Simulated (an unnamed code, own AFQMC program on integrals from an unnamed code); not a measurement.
# SnO₂ (singlet): quantum Monte Carlo beside coupled cluster, def2-TZVP, part 2 of 2

unnamed code, Gaussian basis, and an in-house AFQMC program on its integrals; all values are calculated; def2-TZVP, frozen cores.

## (13) Phaseless AFQMC, single-determinant trial on RHF

It reads the integrals that the CCSD(T) run on this determinant wrote.

Run with:

```bash
$ afqmc ham --method phaseless --trial hf --walkers 3600 --populations 20 --least-time 40 --time-step 0.005 --steps-per-block 20 --equilibration-blocks 112 --max-blocks 4000 --target-error 0.0012000000000000001 --factor-cut 1e-05 --seed 5597 --taylor-order 6
```

Log:

```text
orbitals 101  electrons 8 8  factors 793 of 886
reference energy -363.02275601 Eh
CCSD correlation -0.57813893 Eh in 13 cycles, weight of the determinant in the CISD state 0.8089
energy of the start -363.022756 Eh
 block  time / (1/Eh)  mean weight  energy / Eh
     1     0.100  1.0040  -363.228396
     2     0.200  1.0052  -363.341247
     3     0.300  1.0045  -363.414733
     4     0.400  1.0051  -363.460651
     5     0.500  1.0030  -363.500194
     6     0.600  1.0028  -363.523666
     7     0.700  1.0027  -363.545320
     8     0.800  1.0015  -363.554347
     9     0.900  1.0018  -363.573888
    10     1.000  1.0010  -363.581872
    17     1.700  1.0003  -363.610078
    25     2.500  0.9997  -363.623505
    33     3.300  1.0001  -363.634273
    41     4.100  0.9996  -363.646979
    49     4.900  1.0012  -363.669223
    57     5.700  1.0000  -363.655026
    65     6.500  1.0004  -363.647653
    73     7.300  0.9995  -363.630028
    81     8.100  1.0002  -363.646351
    89     8.900  1.0002  -363.654072
    97     9.700  1.0008  -363.643567
   105    10.500  1.0016  -363.667517
   113    11.300  1.0003  -363.657662
   121    12.100  1.0003  -363.651771
   129    12.900  1.0001  -363.654032
   137    13.700  1.0001  -363.655718
   145    14.500  0.9996  -363.653715
   153    15.300  0.9996  -363.634685
   161    16.100  1.0001  -363.644252
   169    16.900  1.0004  -363.634036
   177    17.700  1.0000  -363.631857
   185    18.500  0.9997  -363.658113
   193    19.300  1.0001  -363.658236
   201    20.100  0.9996  -363.647978
   209    20.900  0.9999  -363.652565
   217    21.700  0.9994  -363.642485
   225    22.500  0.9997  -363.639813
   233    23.300  1.0005  -363.657441
   241    24.100  1.0001  -363.658465
   249    24.900  0.9999  -363.643195
   257    25.700  0.9998  -363.662244
   265    26.500  0.9994  -363.645654
   273    27.300  1.0005  -363.654088
   281    28.100  0.9989  -363.652008
   289    28.900  1.0002  -363.657152
   297    29.700  0.9998  -363.662552
   305    30.500  0.9999  -363.644717
   313    31.300  1.0000  -363.631052
   321    32.100  0.9997  -363.648329
   329    32.900  0.9998  -363.655677
   337    33.700  1.0008  -363.652941
error from the spread of 20 populations
energy -363.649923 +/- 0.002019 Eh
```

Energy -9895.4185 ± 0.0549 eV. Caveats: constraint bias not in the error; error above the target.

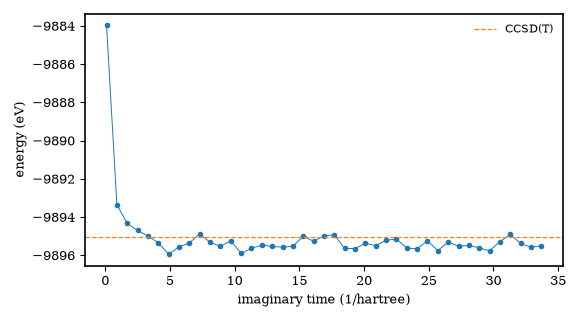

Block energies along the walk.

## (14) UHF

in.yaml reads:

```yaml
crystal:
  periodic: [false, false, false]
  atoms:
    - {symbol: Sn, position_ang: [0.000000, 0.000000, 0.000000]}
    - {symbol: O, position_ang: [0.000000, 0.000000, -1.798700]}
    - {symbol: O, position_ang: [0.000000, 0.000000, 1.798700]}
basis:
  gaussian: {orbitals: def2-TZVP}
magnetization: {spin_polarized: true, initial_magnetization: 0}
hamiltonian: {xc: hf}
output: {orbitals: {seedname: orbitals}}
```

Run with:

```bash
$ dft run in.yaml --threads 1 --pin off --events-out ev --progress --plain --max-ram 24576MiB --backend cuda --devices 0, --max-vram 18GiB
```

Log:

```text
Functional definition: HF
  name "HF"
  cite "Fock, Z. Phys. 61, 126 (1930) doi:10.1007/BF01340294"
  parent pbe
  exchange = exact_x
  correlation = 0
892 factors; their error is unknown
mean field evaluation 1: about -9870.9012 eV, gradient 4.3e1 eV
mean field evaluation 2: about -9870.2919 eV, gradient 4.7e1 eV
mean field evaluation 4: about -9877.9977 eV, gradient 4.1e-1 eV
mean field evaluation 8: about -9878.3516 eV, gradient 5.3e-1 eV
mean field evaluation 16: about -9878.3536 eV, gradient 1.0e0 eV
mean field evaluation 32: about -9878.3522 eV, gradient 7.8e-6 eV
mean field evaluation 64: about -9878.3277 eV, gradient 5.6e-1 eV
mean field evaluation 96: about -9870.4770 eV, gradient 8.4e0 eV
mean field evaluation 128: about -9874.4291 eV, gradient 4.7e-1 eV
mean field evaluation 160: about -9878.3689 eV, gradient 2.5e-5 eV
mean field -9878.36894323 eV, -363.0233628647 hartree, gradient 2.5e-5 eV, S^2 0.196428; 3 other end points of the search recorded, 0 dependent functions left out
reference -9878.36894323 eV, -363.0233628647 hartree; 19, 19 occupied and 93, 93 virtual orbitals, 892 factors
Total energy: -9878.36894323 eV, -363.0233628647 hartree
```

Run time: 21 s. Hardware: 1 × NVIDIA H100 80GB HBM3 with 1 thread of AMD EPYC 7R13 (Zen 3), shared host; peak host memory 1.7 GiB.

From the report: ⟨S²⟩ of the determinant 0.196 (pure singlet: 0.00).

## (15) CCSD(T) on UHF

in.yaml, as its differences from that of step 14:

```diff
@@ -9,3 +9,2 @@
 magnetization: {spin_polarized: true, initial_magnetization: 0}
-hamiltonian: {xc: hf}
-output: {orbitals: {seedname: orbitals}}
+correlation: {method: ccsd_t, electrons: outside_noble_gas, hamiltonian_folder: ham}
```

Launched as before.

Log, cut to the lines that bear on the results:

```text
Functional definition: HF
  name "HF"
  cite "Fock, Z. Phys. 61, 126 (1930) doi:10.1007/BF01340294"
  parent pbe
[...]
886 factors; integrals over basis functions are off by at most 1.3e-3 eV
[...]
mean field -9878.36917180 eV, -363.0233712647 hartree, gradient 8.7e-6 eV, S^2 0.196431; 17 other end points of the search recorded, 0 dependent functions left out
determinant -9878.36917180 eV, -363.0233712647 hartree, with singles and doubles -9894.07139970 eV, -363.6004174964 hartree
determinant -9876.93010575 eV, -362.9704865625 hartree, with singles and doubles -9890.91361904 eV, -363.4843711977 hartree
determinant -9876.45408060 eV, -362.9529929612 hartree, with singles and doubles -9890.87353149 eV, -363.4828980074 hartree
determinant -9875.23080296 eV, -362.9080383369 hartree, with singles and doubles -9889.29139687 eV, -363.4247556327 hartree
determinant -9874.87419968 eV, -362.8949334083 hartree, with singles and doubles -9888.28823721 eV, -363.3878901951 hartree
determinant -9874.42756705 eV, -362.8785199617 hartree, with singles and doubles -9886.74073996 eV, -363.3310207200 hartree
determinant -9878.35242994 eV, -363.0227560127 hartree, with singles and doubles -9894.11875155 eV, -363.6021576448 hartree
11 core orbitals not correlated: weight in the atoms' cores, before any rotation towards them, 0.811 or more for the frozen orbitals, at most 0.133 for the correlated occupied ones
reference -9878.36917180 eV, -363.0233712647 hartree; 8, 8 occupied and 93, 93 virtual orbitals, 886 factors
second order -15.92031233 eV of doubles, -0.00000000 eV of singles
cycle   1  -15.63411023 eV  change    -1.4e0 eV  update   3.3e-2
[...]
cycle  12  -15.70118018 eV  change   -1.6e-6 eV  update   5.3e-6
perturbative correction -0.92831611 eV, -0.0341149877 hartree
Total energy: -9894.99866809 eV, -363.6344939812 hartree
```

Wall time 40 s (1 × NVIDIA H100 80GB HBM3 with 1 thread of AMD EPYC 7R13 (Zen 3), shared host); peak host memory 1.7 GiB.

From the report: ⟨S²⟩ of the determinant 0.196 (pure singlet: 0.00); correlation -16.6295 eV; T1 0.054; largest double amplitude 0.07.

This run also writes the integrals to the folder ham.

## (16) CCSDT(Q) on UHF

in.yaml, as its differences from that of step 15:

```diff
@@ -9,2 +9,2 @@
 magnetization: {spin_polarized: true, initial_magnetization: 0}
-correlation: {method: ccsd_t, electrons: outside_noble_gas, hamiltonian_folder: ham}
+correlation: {method: ccsdt_q, electrons: outside_noble_gas}
```

Launched as before.

Log, cut to the lines that bear on the results:

```text
Functional definition: HF
  name "HF"
  cite "Fock, Z. Phys. 61, 126 (1930) doi:10.1007/BF01340294"
  parent pbe
[...]
1592 factors; integrals over basis functions are off by at most 1.8e-7 eV
[...]
mean field -9878.36922660 eV, -363.0233732784 hartree, gradient 2.7e-6 eV, S^2 0.196431; 18 other end points of the search recorded, 0 dependent functions left out
determinant -9878.36922660 eV, -363.0233732784 hartree, with singles and doubles -9894.07133754 eV, -363.6004152120 hartree
determinant -9876.93015685 eV, -362.9704884404 hartree, with singles and doubles -9890.91432263 eV, -363.4843970542 hartree
determinant -9876.45413263 eV, -362.9529948731 hartree, with singles and doubles -9890.87405836 eV, -363.4829173694 hartree
determinant -9875.37047026 eV, -362.9131710154 hartree, with singles and doubles -9889.23680948 eV, -363.4227495830 hartree
determinant -9874.87424967 eV, -362.8949352453 hartree, with singles and doubles -9888.28826229 eV, -363.3878911168 hartree
determinant -9874.42762078 eV, -362.8785219362 hartree, with singles and doubles -9886.74114802 eV, -363.3310357158 hartree
determinant -9878.35248461 eV, -363.0227580216 hartree, with singles and doubles -9894.11893041 eV, -363.6021642180 hartree
11 core orbitals not correlated: weight in the atoms' cores, before any rotation towards them, 0.811 or more for the frozen orbitals, at most 0.133 for the correlated occupied ones
reference -9878.36922660 eV, -363.0233732784 hartree; 8, 8 occupied and 93, 93 virtual orbitals, 1592 factors
second order -15.92033063 eV of doubles, -0.00000000 eV of singles
cycle   1  -14.54762934 eV  change     1.4e0 eV  update   2.3e-1
[...]
cycle  21  -16.64892238 eV  change    5.2e-8 eV  update   1.1e-6
perturbative correction -0.14393123 eV, -0.0052893750 hartree
Total energy: -9895.16208021 eV, -363.6404992660 hartree
```

Wall time 3.4 min (1 × NVIDIA H100 80GB HBM3 with 1 thread of AMD EPYC 7R13 (Zen 3), shared host); peak host memory 1.9 GiB.

From the report: ⟨S²⟩ of the determinant 0.196 (pure singlet: 0.00); correlation -16.7929 eV; T1 0.060; largest double amplitude 0.10.

## (17) Phaseless AFQMC, CISD trial on UHF

It reads the integrals that the CCSD(T) run on this determinant wrote.

Run with:

```bash
$ afqmc ham --method phaseless --trial cisd --walkers 3600 --populations 20 --least-time 60 --time-step 0.005 --steps-per-block 50 --equilibration-blocks 28 --max-blocks 4000 --target-error 0.00024 --factor-cut 1e-05 --start spin_pure --seed 9614 --release-times 0.24,0.51,0.99,1.5 --release-step 0.03 --release-every 4 --taylor-order 6
```

Log:

```text
orbitals 101  electrons 8 8  factors 793 of 886
reference energy -363.02337126 Eh
CCSD correlation -0.57700803 Eh in 15 cycles, weight of the determinant in the CISD state 0.7643
energy of the start -363.565950 Eh
 block  time / (1/Eh)  mean weight  energy / Eh
     1     0.250  1.0002  -363.583885
     2     0.500  1.0004  -363.600685
     3     0.750  1.0000  -363.611182
     4     1.000  0.9997  -363.618962
     5     1.250  0.9994  -363.621798
     6     1.500  0.9992  -363.624378
     7     1.750  0.9998  -363.628376
     8     2.000  0.9997  -363.632618
     9     2.250  1.0000  -363.629178
    10     2.500  1.0003  -363.629512
    11     2.750  0.9996  -363.634237
    12     3.000  1.0008  -363.629347
    13     3.250  1.0000  -363.632288
    14     3.500  0.9997  -363.632998
    15     3.750  1.0001  -363.636779
    16     4.000  0.9998  -363.633842
    17     4.250  1.0001  -363.634094
    18     4.500  0.9999  -363.633732
    19     4.750  1.0004  -363.634087
    20     5.000  0.9995  -363.637740
    21     5.250  1.0001  -363.638163
    22     5.500  1.0007  -363.639744
    23     5.750  1.0000  -363.636154
    24     6.000  0.9995  -363.639477
    25     6.250  1.0000  -363.635136
    26     6.500  1.0001  -363.634925
    27     6.750  0.9990  -363.639615
    28     7.000  1.0004  -363.635699
    29     7.250  1.0003  -363.638936
    30     7.500  1.0000  -363.639666
    31     7.750  0.9999  -363.639309
    32     8.000  1.0001  -363.640039
    33     8.250  1.0000  -363.640977
    34     8.500  1.0004  -363.638664
    35     8.750  0.9994  -363.639227
    36     9.000  0.9995  -363.639642
    37     9.250  0.9994  -363.638583
    38     9.500  1.0002  -363.636672
    39     9.750  1.0008  -363.645193
    40    10.000  0.9991  -363.643970
    41    10.250  0.9996  -363.638125
    42    10.500  0.9998  -363.638599
    43    10.750  1.0004  -363.636796
    44    11.000  0.9999  -363.639203
    45    11.250  1.0004  -363.636023
    46    11.500  1.0003  -363.635687
    47    11.750  0.9994  -363.635108
    48    12.000  1.0002  -363.635031
    49    12.250  0.9995  -363.635511
    50    12.500  1.0003  -363.639623
    51    12.750  1.0005  -363.633922
    52    13.000  0.9998  -363.637801
    53    13.250  1.0002  -363.643625
    54    13.500  0.9996  -363.640504
    55    13.750  0.9997  -363.635875
    56    14.000  1.0000  -363.633931
    57    14.250  0.9998  -363.636134
    58    14.500  0.9998  -363.631448
    59    14.750  0.9992  -363.638113
    60    15.000  0.9999  -363.638189
    61    15.250  0.9996  -363.637975
    62    15.500  1.0002  -363.641683
    63    15.750  0.9994  -363.635156
    64    16.000  0.9996  -363.639721
    65    16.250  1.0001  -363.639014
    66    16.500  1.0004  -363.643977
    67    16.750  1.0004  -363.641092
    68    17.000  1.0000  -363.638469
    69    17.250  0.9997  -363.639197
    70    17.500  1.0001  -363.636408
    71    17.750  0.9989  -363.635986
    72    18.000  0.9999  -363.637901
error from the spread of 20 populations
released: time / (1/Eh)  energy / Eh  error  mean overlap
  0.24  -363.638902  0.000736  0.9974
  0.51  -363.639143  0.000870  0.9893
  0.99  -363.639027  0.000956  0.9775
  1.50  -363.638274  0.001381  0.9752
energy -363.638334 +/- 0.000644 Eh
```

Energy -9895.1032 ± 0.0175 eV. Caveats: constraint bias not in the error; error above the target.

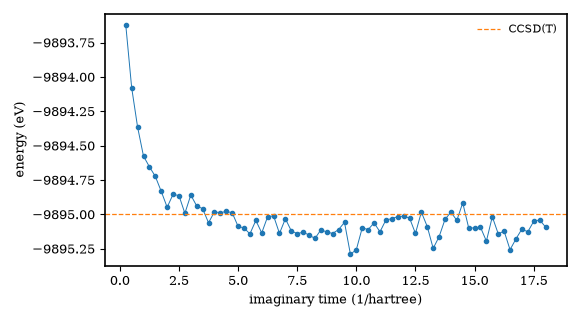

Block energies along the walk.

## (18) All levels side by side

On the RHF determinant, counted from CCSDT(Q) (a yardstick, not exact):

```tsv
level	energy (eV)	from CCSDT(Q) (kJ/mol)	statistical error (kJ/mol)
HF	-9878.3524	+1621.1	
MP2	-9894.7695	+37.0	
CCSD	-9894.0844	+103.2	
CCSD(T)	-9895.0241	+12.5	
CCSDT(Q)	-9895.1535	0.0	
Phaseless AFQMC, CISD trial, step 0.005, 3600 walkers	-9895.0740	+7.7	1.2
Phaseless AFQMC, single-determinant trial, step 0.005, 3600 walkers	-9895.4185	-25.6	5.3
```

On the UHF determinant, counted from CCSDT(Q) (a yardstick, not exact):

```tsv
level	energy (eV)	from CCSDT(Q) (kJ/mol)	statistical error (kJ/mol)
HF	-9878.3692	+1620.3	
MP2	-9894.2895	+84.2	
CCSD	-9894.0704	+105.3	
CCSD(T)	-9894.9987	+15.8	
CCSDT(Q)	-9895.1621	0.0	
Phaseless AFQMC, CISD trial, step 0.005, 3600 walkers	-9895.1032	+5.7	1.7
```

The functionals' totals stand on their own zeros and serve differences with other points: PBE -9921.456 eV; r2SCAN -9925.473 eV; PBE0 -9920.764 eV; B3LYP -9927.016 eV; wB97M-V -9922.591 eV; B2PLYP -9915.417 eV.

## (19) Outcome

What follows sums up all 2 parts.

| quantity | value |
| --- | --- |
| CCSD(T) on RHF from CCSDT(Q) | +12.5 kJ/mol |
| Phaseless AFQMC, CISD trial on RHF from CCSDT(Q) | +7.7 ± 1.2 kJ/mol |
| Phaseless AFQMC, single-determinant trial on RHF from CCSDT(Q) | -25.6 ± 5.3 kJ/mol |
| CCSD(T) on UHF from CCSDT(Q) | +15.8 kJ/mol |
| Phaseless AFQMC, CISD trial on UHF from CCSDT(Q) | +5.7 ± 1.7 kJ/mol |

On RHF the phaseless walk with the CISD trial lies +7.7 kJ/mol from CCSDT(Q), 7 times its error bar. A single-determinant trial moves the result by -33.2 kJ/mol. On UHF the phaseless walk with the CISD trial lies +5.7 kJ/mol from CCSDT(Q), 3 times its error bar. Error bars are statistical and leave out the constraint, the time step and what remains of the start. Sn carries a core potential, and spin-orbit coupling is left out.
